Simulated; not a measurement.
**Single-point calculation, with input and output: CaO**

- system: CaO (2 atoms in the cell)
- method: DFT PBE, scalar-relativistic, plane waves, PAW, no spin polarisation

The structure derives from an entry of the Crystallography Open Database. It belongs to a series of runs on one base structure; here: strain +0.080 along x and y, +0.080 along z, atoms carried along. Figures and captions count atoms from 1; the log counts them from 0 in places.

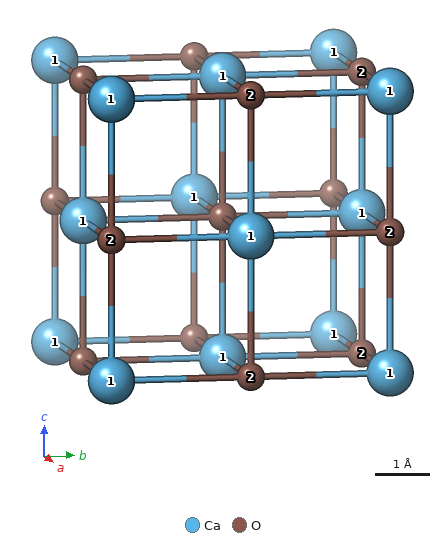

Fig. 1: The structure (ball-and-stick view of the cell 4 times as large as that of the calculation, set on its symmetry axes, seen slightly off an axis; atoms are numbered from 1 in the order of the input). An atom can appear more than once, as a periodic image. Near neighbours in the periodic cell (some may lie outside the picture): Ca has 6 O at 2.64 Å; O has 6 Ca at 2.64 Å.

The input:
```yaml
crystal:
  lattice:
    - [0.0, 2.64492, 2.64492]
    - [2.64492, 0.0, 2.64492]
    - [2.64492, 2.64492, 0.0]
  atoms:
    - { symbol: Ca, position: [0.0, 0.0, 0.0] }
    - { symbol: O, position: [0.5, 0.5, 0.5] }
basis:
  ecutwfc: 420
kpoints:
  mp_grid: { grid: [8, 8, 8] }
hamiltonian:
  xc: pbe
scf:
  occupations: { method: gaussian, width: 0.05 }
output:
  forces: true
  stress: true
  eigenvalues: true
```

Run on 1 thread of Arm Neoverse V1, 24 GiB of memory available, shared host.

Run as:
```bash
dft run input.yaml --threads 1 --pin off --max-ram 2560MiB --backend cpu --events-out ev --progress --plain --runs-dir out
```

The program's output:
```
Engine: dft, aarch64-unknown-linux-gnu
Pseudopotentials: kind: paw
Pseudopotential: Ca, paw, valence charge 10, recommended cutoff 420 eV (normal), Ca.paw
Pseudopotential: O, paw, valence charge 6, recommended cutoff 420 eV (normal), O.paw
Functional definition: PBE
  parameter kappa = 0.804
  parameter beta = 0.06672455060314922
  exchange = pbe_x(kappa = kappa, mu = beta*pi^2/3)
  correlation = pbe_c(beta = beta)
Crystal: 2 atoms, lattice volume = 37.006 Å³
Basis set: ecut = 420 eV, 725 PW (Γ), exchange–correlation on 54×54×54 points (8 copies of the dense FFT grid, shifted against one another)
Bands: 12, of which v1, the nominal top of the filled ones, is band 8 counted from 1 (7 counted from 0)
Symmetry: 48 space group operations
Space group: Fm-3m (ITA 225), of the structure as read, at distance tolerance 3.3e-5 Å
k-points: 29 of 512
Non-local potential: Ca, projectors of the file, l = 0: 3, l = 1: 2, l = 2: 2
Non-local potential: O, projectors of the file, l = 0: 2, l = 1: 2, l = 2: 1
PAW form: soft (Blöchl's): semilocal exchange-correlation on the pseudo side does not see the compensation charge
PAW one-centre angular grid: Ca, 110 points (default); XC on 64 Gauss nodes
PAW one-centre angular grid: O, 110 points (default); XC on 64 Gauss nodes
Initial density: superposition of atomic densities (neutral atoms: chi_scale 0, normalization atom), corrected by the library's trained network
Initial wavefunctions: pseudopotential atomic-orbital guess
Functional: x = pbe(κ = 0.804, μ = 0.2195149727645171), c = pbe(β = 0.06672455060314922)
SCF iter   1: F=—  HF=-2387.164656 eV  |F-HF|=—  |Δ(HF+E_count)|=         —  Δρ=5.37e-4  dr2=7.87e-5  ethr=1.77e-3  ⟨swp⟩=6.8  Hψ=2365  notcnv=0
preconditioner: auto → none  [insulator: Δε(μ)=2.745 eV  Ē_g=17.067 eV  σ=0.050 eV  W_gap=1.00  n_scr=8 (ndim 8)  ℏωp=22.8 eV  f_vac=0.000  D(μ)=0.00/eV (n_scr^D=0)  ε∞_Penn≈2.8]
SCF iter   2: F=—  HF=-2387.164810 eV  |F-HF|=—  |Δ(HF+E_count)|=   1.54e-4  Δρ=1.19e-3  dr2=5.92e-4  ethr=4.92e-7  ⟨swp⟩=2.3  Hψ=826  notcnv=0
SCF iter   3: F=—  HF=-2387.164766 eV  |F-HF|=—  |Δ(HF+E_count)|=   4.37e-5  Δρ=7.71e-4  dr2=2.58e-4  ethr=4.92e-7  ⟨swp⟩=2.0  Hψ=435  notcnv=0
SCF iter   4: F=—  HF=-2387.164734 eV  |F-HF|=—  |Δ(HF+E_count)|=   3.22e-5  Δρ=2.53e-4  dr2=2.23e-5  ethr=4.92e-7  ⟨swp⟩=2.0  Hψ=435  notcnv=0
SCF iter   5: F=—  HF=-2387.164806 eV  |F-HF|=—  |Δ(HF+E_count)|=   7.21e-5  Δρ=5.37e-4  dr2=1.28e-4  ethr=1.39e-7  ⟨swp⟩=2.2  Hψ=576  notcnv=0  recentre
SCF iter   6: F=—  HF=-2387.164791 eV  |F-HF|=—  |Δ(HF+E_count)|=   1.48e-5  Δρ=3.64e-4  dr2=5.91e-5  ethr=1.39e-7  ⟨swp⟩=2.0  Hψ=414  notcnv=0
SCF iter   7: F=—  HF=-2387.164782 eV  |F-HF|=—  |Δ(HF+E_count)|=   9.15e-6  Δρ=1.93e-4  dr2=1.67e-5  ethr=1.39e-7  ⟨swp⟩=2.0  Hψ=412  notcnv=0
SCF iter   8: F=—  HF=-2387.164779 eV  |F-HF|=—  |Δ(HF+E_count)|=   2.92e-6  Δρ=8.46e-5  dr2=3.17e-6  ethr=1.04e-7  ⟨swp⟩=1.5  Hψ=367  notcnv=0
SCF iter   9: F=—  HF=-2387.164779 eV  |F-HF|=—  |Δ(HF+E_count)|=   5.92e-7  Δρ=2.93e-5  dr2=3.82e-7  ethr=1.98e-8  ⟨swp⟩=1.9  Hψ=384  notcnv=0
SCF iter  10: F=-2387.164779 eV  HF=-2387.164779 eV  |F-HF|=7.92e-9  |Δ(HF+E_count)|=   7.05e-8  Δρ=2.30e-6  dr2=7.17e-10  ethr=6.25e-10  ⟨swp⟩=2.9  Hψ=1174  notcnv=0
SCF 1 converged in 10 iterations: F = -2387.164779 eV  dr2 = 7.17e-10
  greatest PAW one-centre occupation: 0.995 electrons in one spin orbital (limit 2), on the Ca atom at site 0 (counted from 0), in its partial waves of l = 0
```

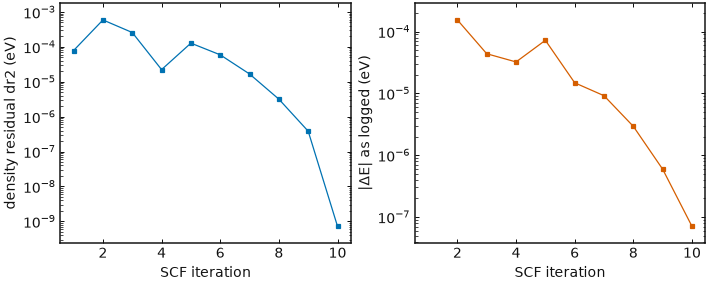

Fig. 2: Convergence of the self-consistent field: density residual dr2 and size of the energy change against the SCF iteration. The residual falls unevenly and jumps up by a factor of two or more 2 times on the way down.

```
SCF converged after 10 iterations
Free energy (F): -2387.164779 eV
Harris-Foulkes:  -2387.164779 eV  (|F-HF|=7.92e-9)
Internal energy: -2387.164779 eV  (E = F + TS)
E sigma→0 (E₀):  -2387.164779 eV
Fermi energy:    6.351525 eV
--- Per-component energies (eV) ---
  E_band       = -152.663154
  E_kinetic    = 447.980293
  E_local      = -1038.555882  (includes V_loc(G=0)·N_el)
  E_nonlocal   = 110.698460
  E_hartree    = 345.605020
  E_xc         = -210.853532
  E_vxc        = -264.992372  (∫ρ·V_xc dr)
  E_paw        = -1015.376716  (= ΣΔE_a)
  E_vpaw       = -99.005670  (= ΣTr[D̂ρ^β])
  E_aug_tail   = 0.002364  (compensation charges beyond the density's cutoff)
  E_ewald      = -1026.664785
  E_smearing   = -0.000000  (= −TS)
  E_closure    = -0.000000  (closes the sum)
  Σ components = -2387.164779   (vs F -2387.164779, Δ=0.00e0)
--- Forces (eV/Å), atoms counted from 1 ---
  atom   1  Ca    -0.00000000     0.00000000     0.00000000
  atom   2  O      0.00000000    -0.00000000    -0.00000000
  max |Σ_I F_I| component: 3.54e-29 eV/Å
--- Stress (GPa, compression-positive) ---
      -15.936103       0.000000       0.000000
        0.000000     -15.936103       0.000000
        0.000000       0.000000     -15.936103
  P = ⅓ Tr σ = -15.9361 GPa (-159.361 kbar)
--- Band table (eV; the first three rows and the last of 29) ---
  k-point 0: bands = ["-33.9716", "-14.8503", "-14.8503", "-14.8503", "-10.0565", "4.9711", "4.9711", "4.9711", "7.7309", "10.3872", "10.3872", "10.3872"]
  k-point 1: bands = ["-33.9677", "-14.9006", "-14.8538", "-14.8538", "-9.9930", "4.5127", "4.8454", "4.8454", "8.3591", "10.3403", "10.5676", "10.5676"]
  k-point 2: bands = ["-33.9583", "-15.0173", "-14.8622", "-14.8622", "-9.8439", "3.7400", "4.5676", "4.5676", "9.6115", "10.3598", "11.0339", "11.0339"]
  k-point 28: bands = ["-33.9367", "-14.9977", "-14.9977", "-14.9648", "-9.7804", "4.0136", "4.0136", "4.0621", "10.3492", "10.3492", "11.5148", "12.6264"]
```

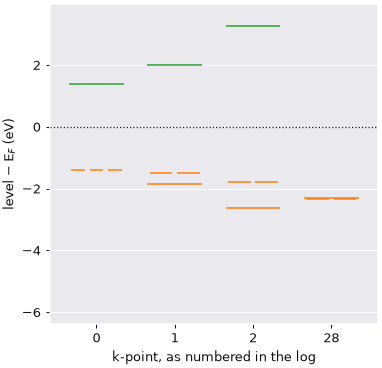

Fig. 3: Kohn–Sham levels near the Fermi level (dotted) at the few k-points that the log prints; levels within 0.02 eV of each other stand side by side. Among these points the highest filled and lowest empty levels are 2.76 eV apart, which is the gap on the mesh.

Results in brief:

| quantity | value |
| --- | --- |
| outcome | converged |
| space group (tolerance 0.01 Å) | Fm-3m (225) |
| electrons treated | 16 |
| free energy | −2387.1648 eV |
| Fermi energy | 6.352 eV |
| gap on the k-point mesh | 2.76 eV |
| pressure | −15.94 GPa |
| largest force (length of the vector) | under 0.001 eV/Å |
| wall time | 2.7 s |
| peak memory | 0.27 GiB |

The cell is under a tension of 15.9 GPa at this level, so it is not at its equilibrium volume.
